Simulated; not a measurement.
**Single-point calculation of GaSb**

GaSb (4 atoms in the cell), computed with DFT, PBE, plane waves, PAW, no spin polarisation.

The structure derives from a Materials Project entry.

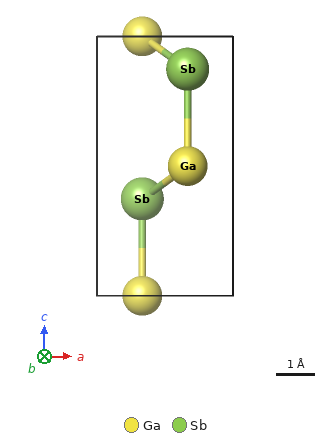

The structure as given in the input (ball-and-stick view of the cell of the calculation, along the b axis). Near neighbours in the crystal (not all of them lie inside the picture): Ga has 4 Sb at 2.61 to 2.62 Å; Sb has 4 Ga at 2.61 to 2.62 Å.

## Input
```yaml
crystal:
  lattice:
    - [4.2467281631, 0.0, 0.0]
    - [-2.1233640816, 3.6777744722, 0.0]
    - [0.0, 0.0, 7.0106740845]
  atoms:
    - { symbol: Ga, position: [0.6666666667, 0.3333333333, 0.5007000122] }
    - { symbol: Ga, position: [0.3333333333, 0.6666666667, 0.0007000122] }
    - { symbol: Sb, position: [0.6666666667, 0.3333333333, 0.8741999878] }
    - { symbol: Sb, position: [0.3333333333, 0.6666666667, 0.3741999878] }
basis:
  ecutwfc: 420
kpoints:
  mp_grid: { grid: [12, 12, 6] }
hamiltonian:
  xc: pbe
scf:
  occupations: { method: methfessel_paxton, width: 0.1 }
output:
  forces: true
  eigenvalues: true
  stress: true
```

Machine: 1 thread of Intel Xeon (Sapphire Rapids), 64 GiB of memory available, shared host.

Launched with:
```bash
dft run input.yaml --threads 1 --pin off --max-ram 2560MiB --backend cpu --events-out ev --progress --plain --runs-dir out
```

## What the program printed
```
Engine: dft, x86_64-unknown-linux-gnu
Pseudopotentials: kind: paw
Pseudopotential: Ga, paw, valence charge 13, recommended cutoff 420 eV (normal), Ga.paw
Pseudopotential: Sb, paw, valence charge 15, recommended cutoff 420 eV (normal), Sb.paw
Functional definition: PBE
  parameter kappa = 0.804
  parameter beta = 0.06672455060314922
  exchange = pbe_x(kappa = kappa, mu = beta*pi^2/3)
  correlation = pbe_c(beta = beta)
Crystal: 4 atoms, lattice volume = 109.496 Å³
Basis set: ecut = 420 eV, 2105 PW (Γ), exchange–correlation on 60×60×96 points (8 copies of the dense FFT grid, shifted against one another)
Bands: 34, of which v1, the nominal top of the filled ones, is band 28 counted from 1 (27 counted from 0)
Symmetry: 12 space group operations
Space group: P63mc (ITA 186), of the structure as read, at distance tolerance 4.8e-5 Å
k-points: 76 of 864 (time reversal used)
Non-local potential: Ga, projectors of the file, l = 0: 2, l = 1: 2, l = 2: 3, l = 3: 1
Non-local potential: Sb, projectors of the file, l = 0: 2, l = 1: 2, l = 2: 2, l = 3: 2
PAW form: soft (Blöchl's): semilocal exchange-correlation on the pseudo side does not see the compensation charge
PAW one-centre angular grid: Ga, 590 points (default); XC on 64 Gauss nodes
PAW one-centre angular grid: Sb, 590 points (default); XC on 64 Gauss nodes
Initial density: superposition of atomic densities (neutral atoms: chi_scale 0, normalization atom), corrected by the library's trained network
Initial wavefunctions: pseudopotential atomic-orbital guess
Functional: x = pbe(κ = 0.804, μ = 0.2195149727645171), c = pbe(β = 0.06672455060314922)
SCF iter   1: F=—  HF=-20535.483216 eV  |F-HF|=—  |Δ(HF+E_count)|=         —  Δρ=1.32e-3  dr2=1.97e-3  ethr=1.77e-3  ⟨swp⟩=6.2  Hψ=10691  notcnv=0
preconditioner: auto → Resta (q_TF=auto, 2.440 Å⁻¹)  ε∞=3.3  [insulator: Δε(μ)=0.215 eV  Ē_g=14.009 eV  σ=0.100 eV  W_gap=1.02  n_scr=22 (ndim 8)  ℏωp=21.3 eV  f_vac=0.074  D(μ)=0.01/eV (n_scr^D=0)  ε∞_Penn≈3.3]
SCF iter   2: F=—  HF=-20535.480183 eV  |F-HF|=—  |Δ(HF+E_count)|=   3.03e-3  S|Δr|=    0.00e0  Δρ=8.30e-4  dr2=9.84e-4  ethr=3.52e-6  ⟨swp⟩=2.0  Hψ=5313  notcnv=0
SCF iter   3: F=—  HF=-20535.480107 eV  |F-HF|=—  |Δ(HF+E_count)|=   7.63e-5  S|Δr|=    0.00e0  Δρ=3.76e-4  dr2=2.45e-4  ethr=1.76e-6  ⟨swp⟩=2.1  Hψ=3932  notcnv=0
SCF iter   4: F=—  HF=-20535.480250 eV  |F-HF|=—  |Δ(HF+E_count)|=   1.43e-4  S|Δr|=    0.00e0  Δρ=1.95e-4  dr2=3.95e-5  ethr=4.37e-7  ⟨swp⟩=2.0  Hψ=4609  notcnv=0
SCF iter   5: F=—  HF=-20535.480224 eV  |F-HF|=—  |Δ(HF+E_count)|=   2.60e-5  S|Δr|=    0.00e0  Δρ=9.28e-5  dr2=7.99e-6  ethr=7.06e-8  ⟨swp⟩=2.0  Hψ=4607  notcnv=0
SCF iter   6: F=—  HF=-20535.480230 eV  |F-HF|=—  |Δ(HF+E_count)|=   6.05e-6  S|Δr|=    0.00e0  Δρ=1.32e-5  dr2=2.10e-7  ethr=1.43e-8  ⟨swp⟩=2.0  Hψ=4609  notcnv=0
SCF iter   7: F=-20535.480230 eV  HF=-20535.480230 eV  |F-HF|=9.17e-10  |Δ(HF+E_count)|=   4.11e-7  S|Δr|=    0.00e0  Δρ=3.64e-6  dr2=1.21e-8  ethr=1.79e-10  ⟨swp⟩=9.0  Hψ=11297  notcnv=0
SCF 1 converged in 7 iterations: F = -20535.480230 eV  dr2 = 1.21e-8
  greatest PAW one-centre occupation: 0.995 electrons in one spin orbital (limit 2), on the Sb atom at site 3 (counted from 0), in its partial waves of l = 2
```

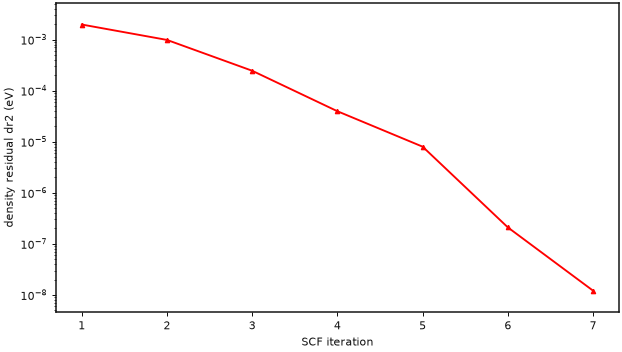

Convergence of the self-consistent field: density residual dr2 against the SCF iteration. The residual falls at every step.

```
SCF converged after 7 iterations
Stability not checked: this state was not tested for a lower state beside it, because cold or Methfessel-Paxton smearing, or corrected tetrahedra, fill the levels in a way that the test cannot read (fill_not_monotonic; see scf.lower_state_search)
Free energy (F): -20535.480230 eV
Harris-Foulkes:  -20535.480230 eV  (|F-HF|=9.17e-10)
Internal energy: -20535.480293 eV  (E = F + TS)
E sigma→0 (E₀):  -20535.480246 eV
Entropy (-TS):   0.000063 eV (0.016 meV/atom)
Fermi energy:    8.502463 eV
Step filling:    the computed levels leave a gap of 0.2191 eV = 2.2 smearing widths at the electron count; against every level under it full and every level over it empty, smearing changes F+E_penalty+E_count by +0.021 meV and its σ→0 estimate by +5.11e-3 meV
--- Per-component energies (eV) ---
  E_band       = -494.405759
  E_kinetic    = 648.700434
  E_local      = -7720.274032  (includes V_loc(G=0)·N_el)
  E_nonlocal   = 1574.731967
  E_hartree    = 3563.033261
  E_xc         = -416.001319
  E_vxc        = -309.802757  (∫ρ·V_xc dr)
  E_paw        = -13129.673639  (= ΣΔE_a)
  E_vpaw       = -1813.818562  (= ΣTr[D̂ρ^β])
  E_aug_tail   = -0.000211  (compensation charges beyond the density's cutoff)
  E_ewald      = -5055.996756
  E_smearing   = 0.000063  (= −TS)
  E_closure    = 0.000000  (closes the sum)
  Σ components = -20535.480230   (vs F -20535.480230, Δ=0.00e0)
--- Forces (eV/Å), atoms counted from 1 ---
  atom   1  Ga    -0.00000000     0.00000000     0.00039572
  atom   2  Ga     0.00000000    -0.00000000     0.00039572
  atom   3  Sb    -0.00000000     0.00000000    -0.00039259
  atom   4  Sb     0.00000000    -0.00000000    -0.00039259
  max |Σ_I F_I| component: 6.26e-6 eV/Å
--- Stress (GPa, compression-positive) ---
        4.992372      -0.000000      -0.000000
       -0.000000       4.992372       0.000000
       -0.000000       0.000000       5.002305
  P = ⅓ Tr σ = 4.9957 GPa (49.957 kbar)
--- Band table (eV; the first three rows and the last of 76) ---
  k-point 0: bands = ["-20.5350", "-20.5343", "-20.5309", "-20.5309", "-20.5295", "-20.5295", "-20.5102", "-20.5102", "-20.5074", "-20.5074", "-6.8280", "-6.7943", "-6.7922", "-6.7922", "-6.7818", "-6.7818", "-6.7402", "-6.7402", "-6.7359", "-6.7359", "-3.5027", "-1.7802", "1.7042", "7.0662", "7.0662", "8.1867", "8.4246", "8.4246", "8.6437", "8.7623", "10.9147", "10.9147", "11.3094", "12.8474"]
  k-point 1: bands = ["-20.5350", "-20.5344", "-20.5308", "-20.5308", "-20.5296", "-20.5296", "-20.5100", "-20.5100", "-20.5076", "-20.5076", "-6.8258", "-6.7966", "-6.7916", "-6.7916", "-6.7827", "-6.7827", "-6.7398", "-6.7398", "-6.7361", "-6.7361", "-3.4279", "-1.9824", "2.0608", "6.9699", "7.1327", "7.1327", "8.2889", "8.2889", "8.7230", "9.6757", "11.0472", "11.0472", "11.3595", "12.6736"]
  k-point 2: bands = ["-20.5348", "-20.5345", "-20.5306", "-20.5306", "-20.5298", "-20.5298", "-20.5095", "-20.5095", "-20.5081", "-20.5081", "-6.8197", "-6.8029", "-6.7900", "-6.7900", "-6.7848", "-6.7848", "-6.7389", "-6.7389", "-6.7367", "-6.7367", "-3.2076", "-2.4149", "2.9526", "5.5133", "7.3254", "7.3254", "7.9732", "7.9732", "8.9574", "9.7398", "11.3762", "11.3762", "12.2695", "12.2695"]
  k-point 75: bands = ["-20.5331", "-20.5331", "-20.5284", "-20.5284", "-20.5280", "-20.5280", "-20.5079", "-20.5079", "-20.5078", "-20.5078", "-6.8378", "-6.8378", "-6.7733", "-6.7733", "-6.7732", "-6.7732", "-6.7409", "-6.7409", "-6.7405", "-6.7405", "-1.0778", "-1.0778", "1.5123", "1.5123", "4.5470", "4.5470", "6.5472", "6.5472", "9.8188", "9.8188", "12.3587", "12.3587", "13.8510", "13.8510"]
```

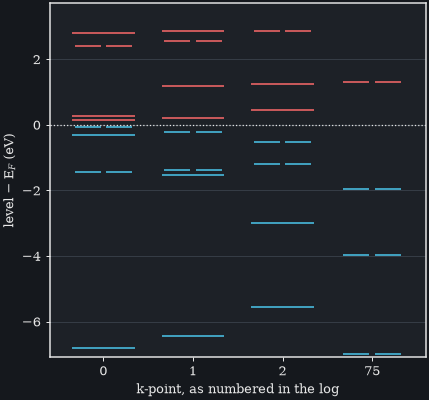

Kohn–Sham levels near the Fermi level (dotted) at the few k-points that the log prints; levels within 0.02 eV of each other stand side by side. Among these points the highest filled and lowest empty levels are 0.22 eV apart, which is the gap on the mesh.

## Key numbers

| quantity | value |
| --- | --- |
| outcome | converged |
| space group (tolerance 0.01 Å) | P6₃mc (186) |
| electrons treated | 56 |
| free energy | −20535.4802 eV |
| Fermi energy | 8.502 eV |
| gap on the k-point mesh | 0.22 eV |
| pressure | 5.00 GPa |
| largest force (length of the vector) | under 0.001 eV/Å |
| wall time | 16 s |
| peak memory | 0.52 GiB |

## Remarks

Settings chosen away from the usual ones: scf.occupations.method set to methfessel_paxton (from gaussian).
